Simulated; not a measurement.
# Predicting a coupling of LiNiPO4 from a short series in U

How does one exchange coupling of LiNiPO4 follow the Hubbard U? One row of the series is withheld as a test of the fit.

Main program and level: unnamed code; PBEsol with U = 6 eV on Ni d; plane-wave spin-polarised DFT, collinear, default PAW files, exchange couplings from one run's states.

In doubt: couplings from runs with rigid moments are approximate, which bears on exchange couplings and what follows from them; warnings of the run leave room for a lower electronic state (in some of the runs), so energies may not be the lowest and differences between runs may mislead.

## (1) Set-up

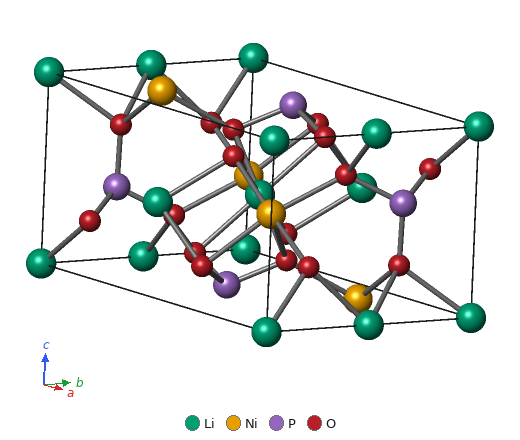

The starting structure, seen slightly off an axis (lithium teal, nickel orange, phosphorus purple, oxygen red). Bonds to atoms that aren't drawn are left out. Some periodic images of atoms are drawn too.

## (2) The reference run

The input, input.yaml:

```yaml
crystal:
  lattice:
    - [10.0317, 0.0, 0.0]
    - [0.0, 5.8539, 0.0]
    - [0.0, 0.0, 4.6768]
  atoms:
    - { symbol: Li, position: [0.0, 0.0, 0.0] }
    - { symbol: Li, position: [0.5, 0.0, 0.5] }
    - { symbol: Li, position: [0.5, 0.5, 0.5] }
    - { symbol: Li, position: [0.0, 0.5, 0.0] }
    - { symbol: Ni, position: [0.2756, 0.25, 0.9825], spin: 1.7 }
    - { symbol: Ni, position: [0.2244, 0.75, 0.4825], spin: -1.7 }
    - { symbol: Ni, position: [0.7756, 0.25, 0.5175], spin: 1.7 }
    - { symbol: Ni, position: [0.7244, 0.75, 0.0175], spin: -1.7 }
    - { symbol: P, position: [0.0943, 0.25, 0.4167] }
    - { symbol: P, position: [0.4057, 0.75, 0.9167] }
    - { symbol: P, position: [0.5943, 0.25, 0.0833] }
    - { symbol: P, position: [0.9057, 0.75, 0.5833] }
    - { symbol: O, position: [0.1008, 0.25, 0.7427] }
    - { symbol: O, position: [0.3992, 0.75, 0.2427] }
    - { symbol: O, position: [0.6008, 0.25, 0.7573] }
    - { symbol: O, position: [0.8992, 0.75, 0.2573] }
    - { symbol: O, position: [0.4492, 0.25, 0.1978] }
    - { symbol: O, position: [0.0508, 0.75, 0.6978] }
    - { symbol: O, position: [0.9492, 0.25, 0.3022] }
    - { symbol: O, position: [0.5508, 0.75, 0.8022] }
    - { symbol: O, position: [0.1668, 0.0439, 0.2783] }
    - { symbol: O, position: [0.3332, 0.9561, 0.7783] }
    - { symbol: O, position: [0.6668, 0.4561, 0.2217] }
    - { symbol: O, position: [0.8332, 0.5439, 0.7217] }
    - { symbol: O, position: [0.8332, 0.9561, 0.7217] }
    - { symbol: O, position: [0.6668, 0.0439, 0.2217] }
    - { symbol: O, position: [0.3332, 0.5439, 0.7783] }
    - { symbol: O, position: [0.1668, 0.4561, 0.2783] }
magnetization:
  spin_polarized: true
kpoints:
  mp_grid: { grid: [4, 4, 6] }
  band_path:
    path:
      - [0.0, 0.0, 0.0]
      - [0.5, 0.0, 0.0]
      - [0.5, 0.5, 0.0]
      - [0.0, 0.0, 0.0]
      - [0.0, 0.0, 0.5]
      - [0.5, 0.5, 0.5]
      - [0.0, 0.5, 0.0]
    npoints: 11
hamiltonian:
  xc: pbesol
  hubbard:
    sites: [{ species: Ni, l: d, u_eff: 6.0, starting_ns: occupation_matrices }]
scf:
  occupations: { method: fermi_dirac, width: 0.1 }
  lower_state_search: "off"
output:
  write_bands: true
  eigenstates:
    nscf_kmesh: { grid: [4, 4, 6] }
    top_band: c150
    exchange_couplings: { magnetic: [{ species: Ni }], moments: rigid }
checkpoint:
  read: ground.run
```

Command:

```
dft run input.yaml --threads 32 --pin off --max-ram 143360MiB --backend cuda --events-out ev --progress --plain --runs-dir out
```

Numbers of over 12 decimals in the logs are rounded to 6 here.

Output:

```text
Warning: checkpoint.read: this deck types DFT+U occupations (hamiltonian.hubbard.sites[].starting_ns) that are not shown to be those of the saved run. The run lays them and its moments on the saved charge alone, without the saved matrices and orbitals. Where it can, it adopts starting moments for atoms that the deck gives none. It can end on another state than the saved one. A deck that types no starting_ns takes the saved state as far as its other differences allow
[...]
k-point 35 ↓: bands = ["-96.8383", "-96.8383", "-94.6317", "-94.6317", "-57.4444", "-57.4444", "-57.3509", "-57.3509", "-57.2563", "-57.2563", "-55.2228", "-55.2228", "-55.2028", "-55.2028", "-55.1562", "-55.1562", "-35.7790", "-35.7790", "-35.7790", "-35.7790", "-14.0076", "-14.0076", "-13.9833", "-13.9833", "-11.7419", "-11.7419", "-11.7247", "-11.7247", "-11.4373", "-11.4373", "-11.4193", "-11.4193", "-11.2906", [...]
Occupation matrices written to <dir>
[key lines of the parts left out:]
SCF converged after 17 iterations
```

Run time: 11 s. Hardware: 1 × NVIDIA GB200 with 32 threads of Arm Neoverse V2, shared host; peak memory 2.9 GiB; 2 min of CPU time.

The state is antiferromagnetic, the couplings are taken by the formula for rigid moments, and E = −Σ J_ij e_i·e_j over ordered pairs of unit vectors. The series follows the Ni–Ni pairs at 3.78 Å that are the strongest in this run. The other runs read the same saved state with another U_eff and converge it again.

## (3) The series

| U (eV) | J (meV) | mean-field temperature (K) | largest moment (μB) | cheapest rotation on the mesh | gap |
| --- | --- | --- | --- | --- | --- |
| 0 | -3.192 | 113 | 1.53 | not negative | open |
| 3.6 | ? | ? | ? | ? | ? |
| 6 | -1.281 | 39.8 | 1.71 | not negative | open |
| 8.4 | -0.7593 | 23.6 | 1.75 | not negative | open |

The cheapest rotation is the lowest energy of a small turn of the moments; a negative one marks a state that is not the lowest by its couplings. Wanted: J at U = 3.6 eV.

## (4) The fit

As a first guess: antiferromagnetic exchange by virtual hops, direct or through an anion, goes as t²/(U + Δ) in its simplest form, with a hopping t and an offset Δ that U does not change. Then 1/|J| is a straight line in U: 1/|J| = a + b U.

| x = U | y = 1/\|J\| | x − x̄ | y − ȳ | fit |
| --- | --- | --- | --- | --- |
| 0 | 0.3133 | -4.8 | -0.490 | 0.2685 |
| 6 | 0.7806 | 1.20 | -0.0230 | 0.9374 |
| 8.4 | 1.317 | 3.60 | 0.513 | 1.205 |

With x̄ = 4.8 and ȳ = 0.8036, least squares gives b = Σ(x − x̄)(y − ȳ)/Σ(x − x̄)² = 0.1115 and a = ȳ − b x̄ = 0.2685. At x = 3.6 the line gives y = 0.6699, so J = -1.49 meV.

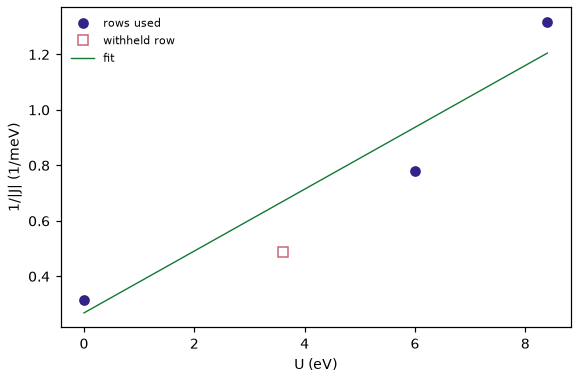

The straight-line fit, with the withheld run beside it.

## (5) What came out

```
J predicted by the fit                     : -1.49 meV
J of the withheld run                      : -2.05 meV
mean-field temperature of the withheld run : 64.7 K
largest moment of the withheld run         : 1.65 μB
its cheapest rotation and gap              : not negative, open
```

What this shows: The fit predicts -1.49 meV, and the withheld run gave -2.05 meV: a miss of 27 %. The line holds the rows used within 17 % of J, so the simple law is only rough over this range. No offset Δ is read from this fit. A straight line in J itself holds these rows as well or better (within 11 %), so the series does not single out the hopping form.

To bear in mind: Couplings at rigid moments can miss size and sign. Temperatures are mean-field values for classical spins, which lie above the model's own transition. Against total energies, these couplings put the other orders at 2.9 meV («antiferro +−−+», self-consistent 3.0), 6.6 meV («ferri +++−», self-consistent 5.2), 10 meV («antiferro ++−−», self-consistent 7.7) and 13 meV («ferro ++++», self-consistent 10) a magnetic atom above «antiferro +−+−» (free energies at a smearing of 0.1 eV; pairs out to 10.0 Å, the last 1 Å of which moves the sums by up to 0.0067 meV; q in fractions of the reciprocal vectors of the smallest cell). The cell is a database entry; whether it is the phase that this substance takes at low temperature was not checked, so the results belong to this structure alone. The program's own search for lower states was off in the run that this rests on.

[Logs and program files are shortened in this print: banners, set-up blocks, solver, clock and traceback lines can be left out without a mark of their own.]

[Logs are printed without paths, hosts, clocks, repeated set-up lines and the standing remarks that a program may print on its own settings, such as how far it seeks lower states.]

[Hosts, paths, dates, database ids (printed as entryN), source tags and the programs' standing remarks are cut or masked in the printed files.]

[Where a cell is said to come from a database of computed structures, the database is the Materials Project.]
